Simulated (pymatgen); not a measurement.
# Reading strain from powder lines: Sr₂V₂O₇

Sr₂V₂O₇ (space group P1̄, No. 2), with a = 7.057 Å, b = 7.103 Å, c = 13.007 Å, α = 99.3°, β = 93.6° and γ = 90.9° (computed by DFT). Kinematic patterns for Co Kα radiation (1.7903 Å), computed for this cell and for copies with all axes scaled by −1.0 % and +1.0 %.

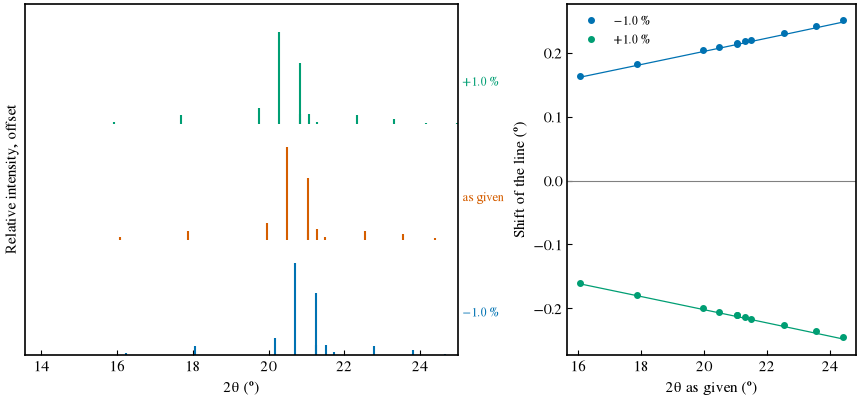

When every axis shrinks by 1.0 %, (002) at 16.07° moves by 0.16° and (112̄) at 24.41° by 0.25°. Differentiating Bragg's law gives Δ(2θ) = −2 tan θ · Δd/d (the curves on the right), so the same strain shifts lines at high angles most. That's why lattice constants are best taken from them. Whether Sr₂V₂O₇ takes this structure at room conditions isn't tested here.

What the underlying runs cost (pymatgen, X-ray powder pattern, Sr2V2O7): 3 runs, 1.2 s each, on 1 thread of Arm Neoverse V2, shared host.
